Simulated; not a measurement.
## V_O (site 1) (+1) in a 24-atom cell of ZrO2 (P2_1/c)

Aim: the structure, spin and electronic states of V_O (site 1) in ZrO2 (P2_1/c) with charge +1. The model is a cell of 24 host atoms with 1 O taken out.

Program: an electronic-structure code. Level of theory: plane-wave PAW DFT, r2SCAN; relaxation and single points of a defect supercell at fixed charge in a uniform background. Results are calculated unless marked as measured.

### 1. The structure

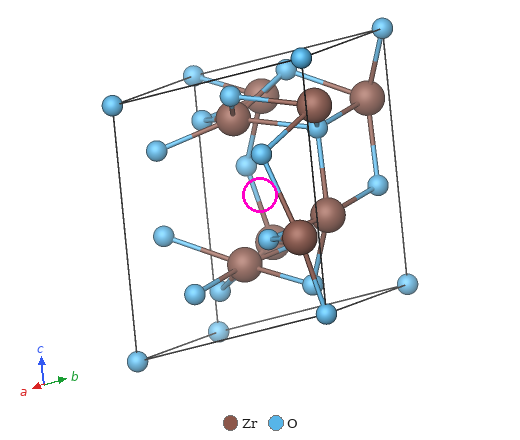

The cell as given, slightly off an axis (zirconium brown, oxygen blue). A ring marks the centre wherever it is empty. Bonds to atoms that aren't drawn are left out. Some periodic images of atoms are drawn too.

The cell holds 23 atoms: 8 Zr and 15 O. Cell: a = 7.465 Å, b = 6.781 Å, c = 7.339 Å, α = 63.7°, β = 65.4°, γ = 61.8°. It derives from ZrO2 (space group P2_1/c). Nearest the centre at fractional (0.471, 0.373, 0.696): Zr5 at 2.05 Å, Zr2 at 2.07 Å, Zr7 at 2.16 Å, O12 at 2.55 Å, O23 at 2.58 Å, O11 at 2.80 Å, O10 at 2.80 Å, O21 at 2.85 Å. The cell carries charge +1.

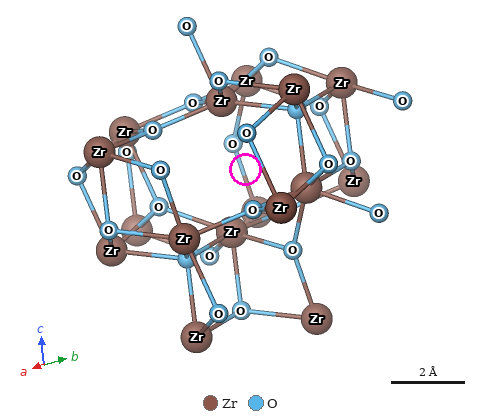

The atoms within 5 Å of the centre. A ring marks the centre wherever it is empty.

Known beforehand: the electronic dielectric constant, principal values (4.99, 5.46, 5.48), and the static one, principal values (17.55, 22.75, 24.92), computed on the host (DFPT, PBEsol, on the r2SCAN cell), and a cell off the functional's own equilibrium shifts the ionic part.

The cell's shortest repeat is 6.8 Å.

The total moment is held at 1 μB.

### 2. Relaxing the atoms, r2SCAN

Each atom starts 0.05 Å or so off its site in a random direction. Forces are taken at one point at (¼, ¼, ¼). The cell holds 1 electron fewer than the neutral one, with a uniform background that keeps it neutral on the whole. The electron count is odd, so at least one spin is unpaired; this run locks the moment at 1 μB.

Contents of qp1_M1.relax/input.yaml:

```yaml
crystal:
  lattice:
    - [-0.87177064, 5.22701853, 5.25741753]
    - [4.28047292, 0.0, 5.2591817]
    - [5.15224356, 5.22701853, 0.00176417]
  atoms:
    - { symbol: Zr, position: [0.01213609, 0.77810413, 0.94575217] }
    - { symbol: Zr, position: [0.51213609, 0.27810413, 0.44575217] }
    - { symbol: Zr, position: [0.05424783, 0.23599239, 0.48786391] }
    - { symbol: Zr, position: [0.55424783, 0.73599239, 0.98786391] }
    - { symbol: Zr, position: [0.44575217, 0.26400761, 0.01213609] }
    - { symbol: Zr, position: [0.94575217, 0.76400761, 0.51213609] }
    - { symbol: Zr, position: [0.48786391, 0.72189587, 0.55424783] }
    - { symbol: Zr, position: [0.98786391, 0.22189587, 0.05424783] }
    - { symbol: O, position: [0.97056554, 0.87345925, 0.19574554] }
    - { symbol: O, position: [0.30425446, 0.03977033, 0.02943446] }
    - { symbol: O, position: [0.80425446, 0.53977033, 0.52943446] }
    - { symbol: O, position: [0.36453415, 0.65755895, 0.89283789] }
    - { symbol: O, position: [0.86453415, 0.15755895, 0.39283789] }
    - { symbol: O, position: [0.39283789, 0.08506901, 0.36453415] }
    - { symbol: O, position: [0.89283789, 0.58506901, 0.86453415] }
    - { symbol: O, position: [0.10716211, 0.41493099, 0.13546585] }
    - { symbol: O, position: [0.60716211, 0.91493099, 0.63546585] }
    - { symbol: O, position: [0.13546585, 0.84244105, 0.60716211] }
    - { symbol: O, position: [0.63546585, 0.34244105, 0.10716211] }
    - { symbol: O, position: [0.19574554, 0.46022967, 0.47056554] }
    - { symbol: O, position: [0.69574554, 0.96022967, 0.97056554] }
    - { symbol: O, position: [0.02943446, 0.12654075, 0.80425446] }
    - { symbol: O, position: [0.52943446, 0.62654075, 0.30425446] }
  host:
    repeats: [1, 1, 1]
    atoms:
      - { symbol: Zr, position: [0.01213609, 0.77810413, 0.94575217] }
      - { symbol: Zr, position: [0.51213609, 0.27810413, 0.44575217] }
      # ... 22 more atoms of the perfect host
total_charge: 1
basis:
  ecutwfc: 500
  xc_grid: 2
hamiltonian:
  xc: r2scan
  pseudopotentials: { kind: paw, paw: { folder: soft_1 } }
kpoints:
  mp_grid: { grid: [1, 1, 1], shift: [0.25, 0.25, 0.25] }
magnetization:
  spin_polarized: true
  initial_magnetization: 1
  spin_locking: { lock_magnetization: hard }
scf:
  occupations: { method: fixed }
  max_iter: 80
output:
  forces: true
  charged_corrections:
    epsilon: [[5.41, 0.0, 0.17], [0.0, 5.46, 0.0], [0.17, 0.0, 5.06]]
    static_epsilon: [[24.57, 0.0, 1.56], [0.0, 22.75, 0.0], [1.56, 0.0, 17.9]]
    defect_position: [0.470566, 0.373459, 0.695746]
relax:
  f_tol: 0.02
  max_steps: 80
  random_displacement: { amplitude: 0.05, seed: 7218 }
checkpoint:
  write: "../qp1_M1.relax.run"
  compress: false
  write_wavefunctions: true
  write_every: 100000
```

Launch:

```
dft run input.yaml --threads 4 --pin off --max-ram 7536MiB --backend cpu --events-out ev --progress --plain --runs-dir out
```

Numbers of over 12 decimals in the logs are rounded to 6 here.

Log:

```text
[... repeated set-up lines and file paths are left out, and long positions are rounded to six places ...]
Warning: This run holds its total moment fixed (magnetization.spin_locking.lock_magnetization: hard) and mixes its density by anderson or broyden (scf.mixing.algorithm, typed or taken by auto). [...]
Engine: dft, aarch64-unknown-linux-gnu
Pseudopotentials: kind: paw
Pseudopotential: Zr, paw, valence charge 12, recommended cutoff 500 eV (meta_gga), soft_1/Zr.paw
Pseudopotential: O, paw, valence charge 6, recommended cutoff 500 eV (meta_gga), soft_1/O.paw
Functional definition: r2SCAN
  parameter k0 = 0.174
  parameter k1 = 0.065
  parameter a1 = 4.9479
  exchange = r2scan_x(k0 = k0, k1 = k1, a1 = a1)
  correlation = r2scan_c
Crystal: 23 atoms, lattice volume = 283.190 Å³
Basis set: ecut = 500 eV, 7211 PW (Γ), exchange–correlation on 120×100×108 points (8 copies of the dense FFT grid, shifted against one another)
Bands: 116, of which v1, the nominal top of the filled ones, is band 93 counted from 1 (92 counted from 0)
Symmetry: 1 space group operations
k-points: 1
Non-local potential: Zr, projectors of the file, l = 0: 3, l = 1: 2, l = 2: 2, l = 3: 1
Non-local potential: O, projectors of the file, l = 0: 2, l = 1: 2, l = 2: 1
PAW form: soft (Blöchl's): semilocal exchange-correlation on the pseudo side does not see the compensation charge
PAW frozen core: Zr, regenerated for the run's functional (the file was generated under x = pbe(κ = 0.804, μ = 0.219515), c = pbe(β = 0.066725))
PAW frozen core: O, regenerated for the run's functional (the file was generated under x = pbe(κ = 0.804, μ = 0.219515), c = pbe(β = 0.066725))
PAW one-centre angular grid: Zr, 590 points (default); XC on 160 Gauss nodes
PAW one-centre angular grid: O, 302 points (default); XC on 160 Gauss nodes
Initial density: superposition of atomic densities (chi_scale 0.1, normalization cell, long waves kept (reshape's long-wave potential 0.10 eV rms))
Starting moments: Σ|m| = 1 μB on 23 of 23 sites
Initial wavefunctions: pseudopotential atomic-orbital guess
Functional: x = r2scan, c = r2scan; τ floored in thin density (d = 2e-4 eV/Å³)
SCF iter   1: F=—  HF=-42144.986641 eV  |F-HF|=—  |Δ(HF+E_count)|=         —  Δρ=3.40e-2 (↑3.10e-2 ↓3.40e-2)  dr2=1.21e1  dr2_τ=5.04e-1  dr2_m=8.12e-2  M=1.000 μB ∫|m|=1.044 μB  β_m=1.20  ethr=3.10e-3  ⟨swp⟩=4.0  Hψ=644  notcnv=0  defer=40
preconditioner: auto → Resta (q_TF=auto, 2.541 Å⁻¹)  ε∞=5.1  [insulator: Δε(μ)=1.605 eV  Ē_g=12.005 eV  n_scr=70 (ndim 8)  ℏωp=24.3 eV  f_vac=0.000  ε∞_Penn≈5.1]
spin=Collinear: Resta preconditioning applied to the charge; magnetization (m = ρ↑ − ρ↓) channel mixes plain (no charge-response kernel on spin).
SCF iter   2: F=—  HF=-42144.913399 eV  |F-HF|=—  |Δ(HF+E_count)|=   7.32e-2  Δρ=2.20e-2 (↑2.20e-2 ↓2.20e-2)  dr2=5.32e0  dr2_τ=7.70e-2  dr2_m=1.11e-3  M=1.000 μB ∫|m|=1.070 μB  β_m=1.20  ethr=3.10e-3  ⟨swp⟩=3.5  Hψ=370  notcnv=0  defer=40  κ⁻¹=1.0e0(r=1)
SCF iter   3: F=—  HF=-42145.508417 eV  |F-HF|=—  |Δ(HF+E_count)|=   5.95e-1  Δρ=1.32e-2 (↑1.32e-2 ↓1.32e-2)  dr2=1.61e0  dr2_τ=4.52e-2  dr2_m=9.33e-4  M=1.000 μB ∫|m|=1.047 μB  β_m=1.20  ethr=2.88e-3  ⟨swp⟩=3.0  Hψ=350  notcnv=0  defer=41  κ⁻¹=1.2e-1(r=2)
SCF iter   4: F=—  HF=-42145.679392 eV  |F-HF|=—  |Δ(HF+E_count)|=   1.71e-1  Δρ=6.17e-3 (↑6.07e-3 ↓6.17e-3)  dr2=3.64e-1  dr2_τ=5.70e-3  dr2_m=4.49e-4  M=1.000 μB ∫|m|=1.051 μB  β_m=1.20  ethr=8.73e-4  ⟨swp⟩=4.0  Hψ=314  notcnv=0  defer=43  κ⁻¹=3.7e-2(r=3)
SCF iter   5: F=—  HF=-42145.675522 eV  |F-HF|=—  |Δ(HF+E_count)|=   3.87e-3  Δρ=2.08e-3 (↑2.08e-3 ↓2.07e-3)  dr2=3.79e-2  dr2_τ=6.97e-4  dr2_m=1.64e-4  M=1.000 μB ∫|m|=1.046 μB  β_m=1.20  ethr=1.97e-4  ⟨swp⟩=3.5  Hψ=298  notcnv=0  defer=43  κ⁻¹=3.4e-3(r=4)
SCF iter   6: F=—  HF=-42145.684205 eV  |F-HF|=—  |Δ(HF+E_count)|=   8.68e-3  Δρ=1.45e-3 (↑1.45e-3 ↓1.45e-3)  dr2=1.63e-2  dr2_τ=3.23e-4  dr2_m=3.92e-5  M=1.000 μB ∫|m|=1.045 μB  β_m=1.20  ethr=2.05e-5  ⟨swp⟩=2.0  Hψ=228  notcnv=0  defer=43  κ⁻¹=8.5e-4(r=5)
SCF iter   7: F=—  HF=-42145.690453 eV  |F-HF|=—  |Δ(HF+E_count)|=   6.25e-3  Δρ=3.92e-4 (↑3.92e-4 ↓3.70e-4)  dr2=1.39e-3  dr2_τ=2.86e-5  dr2_m=2.17e-5  M=1.000 μB ∫|m|=1.045 μB  β_m=1.20  ethr=8.80e-6  ⟨swp⟩=3.5  Hψ=388  notcnv=0  defer=43  κ⁻¹=1.2e-4(r=6)
SCF iter   8: F=—  HF=-42145.691007 eV  |F-HF|=—  |Δ(HF+E_count)|=   5.54e-4  Δρ=2.58e-4 (↑2.56e-4 ↓2.58e-4)  dr2=5.61e-4  dr2_τ=1.16e-5  dr2_m=8.63e-7  M=1.000 μB ∫|m|=1.045 μB  β_m=1.20  ethr=7.51e-7  ⟨swp⟩=2.0  Hψ=218  notcnv=0  defer=43  κ⁻¹=4.3e-5(r=7)
SCF iter   9: F=—  HF=-42145.691249 eV  |F-HF|=—  |Δ(HF+E_count)|=   2.42e-4  Δρ=1.09e-4 (↑1.06e-4 ↓1.09e-4)  dr2=8.04e-5  dr2_τ=2.35e-6  dr2_m=3.75e-7  M=1.000 μB ∫|m|=1.045 μB  β_m=1.20  ethr=3.03e-7  ⟨swp⟩=2.5  Hψ=398  notcnv=0  defer=43  κ⁻¹=6.2e-6(r=8)
SCF iter  10: F=—  HF=-42145.691304 eV  |F-HF|=—  |Δ(HF+E_count)|=   5.40e-5  Δρ=4.70e-5 (↑4.66e-5 ↓4.70e-5)  dr2=1.66e-5  dr2_τ=5.42e-7  dr2_m=6.40e-8  M=1.000 μB ∫|m|=1.045 μB  β_m=1.20  ethr=4.35e-8  ⟨swp⟩=2.5  Hψ=375  notcnv=0  defer=43  κ⁻¹=3.2e-6(r=8)
SCF iter  11: F=-42145.691312 eV  HF=-42145.691311 eV  |F-HF|=1.45e-6  |Δ(HF+E_count)|=   7.13e-6  Δρ=2.33e-5 (↑2.33e-5 ↓2.32e-5)  dr2=4.82e-6  dr2_τ=8.36e-8  dr2_m=1.55e-8  M=1.000 μB ∫|m|=1.045 μB  ethr=5.41e-9  ⟨swp⟩=3.5  Hψ=611  notcnv=0
SCF 1 converged in 11 iterations: F = -42145.691312 eV  dr2 = 4.82e-6
  greatest PAW one-centre occupation: 1.005 electrons in one spin orbital (limit 2), on the Zr atom at site 6 (counted from 0), in its partial waves of l = 0
relax step   1: F+E_penalty+E_count = -42145.69131210 eV  Δ(F+E_penalty+E_count) = +0.000e0 eV  max|allowed force component| = 2.336e0 eV/Å  Δτ_max = 0.0000 Å  (11 SCF iters, dr2 threshold 1.00e-5 eV, accepted)
[... the SCF cycles and remarks between the steps are left out from here to the last step ...]
relax step   2: F+E_penalty+E_count = -42146.37201903 eV  Δ(F+E_penalty+E_count) = -6.807e-1 eV  max|allowed force component| = 2.074e0 eV/Å  Δτ_max = 0.1987 Å  (8 SCF iters, dr2 threshold 1.00e-4 eV, accepted)
relax step   3: F+E_penalty+E_count = -42146.76780437 eV  Δ(F+E_penalty+E_count) = -3.958e-1 eV  max|allowed force component| = 1.551e-1 eV/Å  Δτ_max = 0.1449 Å  (8 SCF iters, dr2 threshold 1.00e-4 eV, accepted)
relax step   4: F+E_penalty+E_count = -42146.76691287 eV  Δ(F+E_penalty+E_count) = +8.915e-4 eV  max|allowed force component| = 2.500e-1 eV/Å  Δτ_max = 0.1264 Å  (10 SCF iters, dr2 threshold 1.50e-6 eV, rejected (line search))
[...]
SCF iter   5: F=—  HF=-42146.788989 eV  |F-HF|=—  |Δ(HF+E_count)|=   1.39e-6  Δρ=1.45e-5 (↑1.42e-5 ↓1.45e-5)  dr2=1.76e-6  dr2_τ=2.78e-8  dr2_m=2.15e-9  M=1.000 μB ∫|m|=1.044 μB  β_m=1.20  ethr=3.13e-9  ⟨swp⟩=3.0  Hψ=372  notcnv=0  defer=38  κ⁻¹=2.0e-4(r=4)
SCF iter   6: F=—  HF=-42146.788990 eV  |F-HF|=—  |Δ(HF+E_count)|=   3.99e-7  Δρ=5.31e-6 (↑5.31e-6 ↓5.30e-6)  dr2=2.35e-7  dr2_τ=4.13e-9  dr2_m=1.70e-9  M=1.000 μB ∫|m|=1.044 μB  β_m=1.20  ethr=9.52e-10  ⟨swp⟩=2.0  Hψ=331  notcnv=0  defer=38  κ⁻¹=4.3e-5(r=5)
SCF iter   7: F=-42146.788990 eV  HF=-42146.788990 eV  |F-HF|=1.90e-8  |Δ(HF+E_count)|=   8.65e-8  Δρ=2.89e-6 (↑2.86e-6 ↓2.89e-6)  dr2=6.74e-8  dr2_τ=1.14e-9  dr2_m=1.77e-10  M=1.000 μB ∫|m|=1.044 μB  ethr=5.41e-11  ⟨swp⟩=4.5  Hψ=660  notcnv=0
SCF 6 converged in 7 iterations: F = -42146.788990 eV  dr2 = 6.74e-8
relax step   6: F+E_penalty+E_count = -42146.78898961 eV  Δ(F+E_penalty+E_count) = -3.374e-4 eV  max|allowed force component| = 1.221e-2 eV/Å  Δτ_max = 0.0093 Å  (7 SCF iters, accepted)
NSCF: frozen V_eff on 1 k-points
the band table was solved once a step of the walk had ended and its energy, with any forces and stress, was formed, with the checks that follow a solve (1223 applications of the Hamiltonian). They found nothing against the state; [...]
iter 1 solved again at ethr=3.64e-11 eV; its pass at ethr=3.10e-3 eV (dr2=6.74e-8 eV) is discarded
SCF iter   1: F=—  HF=-42146.788990 eV  |F-HF|=—  |Δ(HF+E_count)|=         —  Δρ=2.88e-6 (↑2.85e-6 ↓2.88e-6)  dr2=6.74e-8  dr2_τ=1.14e-9  dr2_m=1.76e-10  M=1.000 μB ∫|m|=1.044 μB  β_m=1.20  ethr=3.64e-11  ⟨swp⟩=1.0  Hψ=650  notcnv=0
SCF iter   2: F=-42146.788990 eV  HF=-42146.788990 eV  |F-HF|=1.34e-8  |Δ(HF+E_count)|=   1.35e-8  Δρ=2.16e-6 (↑2.14e-6 ↓2.16e-6)  dr2=4.01e-8  dr2_τ=6.13e-10  dr2_m=1.70e-11  M=1.000 μB ∫|m|=1.044 μB  ethr=3.64e-11  ⟨swp⟩=3.5  Hψ=533  notcnv=0
SCF 7 converged in 2 iterations: F = -42146.788990 eV  dr2 = 4.01e-8
NSCF: frozen V_eff on 1 k-points
the band table was solved once a step of the walk had ended and its energy, with any forces and stress, was formed, with the checks that follow a solve (900 applications of the Hamiltonian). They found nothing against the state; [...]
SCF converged after 2 iterations
Stability not checked: this state was not tested for a lower state beside it, because the mixer in use, unlike msr1, does not test its closes by its own steps (another_mixer; see scf.mixing.algorithm and scf.lower_state_search)
Magnetization: 1.0000 μB (93.0000 up, 92.0000 down)
Absolute magnetization: 1.0507 μB (∫|ρ↑−ρ↓|, with the PAW one-centre terms)
Spin contamination: 0.0019 ħ² per cell (⟨S²⟩ above its minimum at these occupations)
Per-site moments (μB) at R_I (Å): [(0.000959784, 0.849236), (0.063173, 0.844505), (0.00123345, 0.836627), [... 20 left out ...]
Free energy (F): -42146.788990 eV
Harris-Foulkes:  -42146.788990 eV  (|F-HF|=1.34e-8)
Internal energy: -42146.788990 eV  (E = F + TS)
E sigma→0 (E₀):  -42146.788990 eV
Fermi energy:    12.102524 (↑ 12.102524, ↓ 9.480599) eV
--- Per-component energies (eV) ---
  E_band       = -981.814703
  E_kinetic    = 5063.606603
  E_local      = -10143.405459  (includes V_loc(G=0)·N_el)
  E_nonlocal   = 1344.862783
  E_hartree    = 3573.328179
  E_xc         = -2262.762577
  E_vxc        = -3158.181519  (∫ρ·V_xc dr)
  E_paw        = -26311.920599  (= ΣΔE_a)
  E_vpaw       = -1428.449935  (= ΣTr[D̂ρ^β])
  E_aug_tail   = 0.003979  (compensation charges beyond the density's cutoff)
  E_vtau       = 193.094006  (kinetic-family band-sum trace: ∫τ·v_τ [+ j·A + Jᵃ·Aᵃ] dr)
  E_ewald      = -13408.704848
  E_core_change = -1.797051  (= ΣΔE_core)
  E_smearing   = -0.000000  (= −TS)
  E_closure    = 0.000000  (closes the sum)
  E_deformation_potential = 19.781942  (in the stress; not in F)
  Σ components = -42146.788990   (vs F -42146.788990, Δ=0.00e0)
--- Forces (eV/Å), atoms counted from 1 ---
  atom   1  Zr    -0.00464186     0.00419062     0.00300339
  atom   2  Zr    -0.00128037     0.00947889     0.00789767
  atom   3  Zr     0.00330864     0.00983758     0.00413130
  atom   4  Zr     0.00036332     0.00217346     0.00340591
  atom   5  Zr    -0.00066823     0.00033838    -0.00031243
  atom   6  Zr    -0.00181463     0.00363209    -0.00508225
  atom   7  Zr     0.00380883     0.00489701    -0.00089122
  atom   8  Zr    -0.00113385     0.00187390     0.00072492
  atom   9  O     -0.00179896    -0.00157534     0.00213658
  atom  10  O      0.00078345    -0.00513727    -0.00011114
  atom  11  O     -0.00207770    -0.00129931    -0.00153167
  atom  12  O      0.00100344    -0.00220956    -0.00171766
  atom  13  O      0.00128974    -0.00051205    -0.00592839
  atom  14  O     -0.00418436    -0.00046413    -0.00054220
  atom  15  O     -0.00262274    -0.00310574    -0.00098480
  atom  16  O      0.00116006    -0.00185909     0.00030417
  atom  17  O     -0.00262847    -0.00067199     0.00450049
  atom  18  O      0.00379934     0.00040386    -0.00130452
  atom  19  O      0.00344173    -0.00069749    -0.00231665
  atom  20  O      0.00291256    -0.01220207    -0.00317163
  atom  21  O      0.00271593    -0.00254920     0.00669190
  atom  22  O      0.00166868    -0.00316100    -0.00359383
  atom  23  O     -0.00220788    -0.00078937    -0.00615879
  max |Σ_I F_I| component: 1.20e-3 eV/Å
--- Charged-cell corrections in eV (Makov–Payne, q = +1.000 e, ε = [[24.570, 0.000, 1.560], [0.000, 22.750, 0.000], [1.560, 0.000, 17.900]]) ---
  F (periodic)     = -42146.788990  (uncorrected; the corrections below are reported, never added to it)
  E_corr1          = +0.146547  (monopole, q²α_M/2ε̄L, of the cell on which ε is isotropic)
  F Makov-Payne    = -42146.642443  (F + E_corr1; no measured alignment; for a localised charge, not one spread in a band: unchecked)
  no potential alignment in this run, which stands beside a crystal: run the host's input off dft write-host-input, and read the two finished runs by dft place-levels (neither reads a slab, a wire or a sheet, whose cell leaves a vacuum)
--- Band table (eV) ---
  k-point 0 ↑: bands = ["-39.3621", "-39.3161", "-39.2848", "-39.2307", [... 108 left out ...] "16.4992", "16.6666", "16.6942", "16.9440"]
  k-point 0 ↓: bands = ["-39.3498", "-39.2370", "-39.2141", "-39.2040", [... 108 left out ...] "16.5457", "16.7176", "16.8047", "17.0385"]
--- Relaxed structure (6 steps of the walk, 5 accepted, 0 SCFs on fresh bases) ---
  F+E_penalty+E_count = -42146.78898961 eV   max|allowed force component| = 1.221e-2 eV/Å
  atoms:
    - { symbol: Zr, position: [0.007713, 0.778491, 0.949362] }
    - { symbol: Zr, position: [0.514800, 0.277326, 0.436410] }
    - { symbol: Zr, position: [0.045577, 0.240244, 0.494952] }
    - { symbol: Zr, position: [0.555366, 0.733472, 0.985051] }
    - { symbol: Zr, position: [0.441864, 0.257910, 0.026985] }
    - { symbol: Zr, position: [0.944587, 0.765000, 0.515735] }
    - { symbol: Zr, position: [0.483227, 0.736474, 0.549125] }
    - { symbol: Zr, position: [0.990962, 0.220543, 0.055295] }
    - { symbol: O, position: [0.949052, 0.876970, 0.202626] }
    - { symbol: O, position: [0.305274, 0.031832, 0.039021] }
    - { symbol: O, position: [0.794649, 0.527436, 0.554063] }
    - { symbol: O, position: [0.376157, 0.633468, 0.883025] }
    - { symbol: O, position: [0.863629, 0.158200, 0.395372] }
    - { symbol: O, position: [0.395341, 0.088215, 0.360112] }
    - { symbol: O, position: [0.888800, 0.583396, 0.870516] }
    - { symbol: O, position: [0.107660, 0.414469, 0.136219] }
    - { symbol: O, position: [0.601753, 0.922211, 0.638609] }
    - { symbol: O, position: [0.136554, 0.842342, 0.606760] }
    - { symbol: O, position: [0.633660, 0.342444, 0.111036] }
    - { symbol: O, position: [0.199560, 0.465846, 0.467638] }
    - { symbol: O, position: [0.695534, 0.975937, 0.948711] }
    - { symbol: O, position: [0.054156, 0.112645, 0.805311] }
    - { symbol: O, position: [0.538543, 0.619874, 0.311040] }
```

Elapsed: 47 s, on 4 threads of Arm Neoverse V1, shared host; peak memory 0.88 GiB; 3 min of CPU time.

[end of part 1 of 2]

[Logs are printed without paths, hosts, clocks, repeated set-up lines and the standing remarks that a program may print on its own settings, such as how far it seeks lower states.]

[Hosts, paths, dates, database ids (printed as entryN), source tags and the programs' standing remarks are cut or masked in the printed files.]

[A defect's name tells the site on which it was built; relaxed atoms can leave that site.]

[For some hosts the program warned that the k-mesh of the response run may be too coarse for force constants and the static dielectric constant; such warnings are not shown here.]
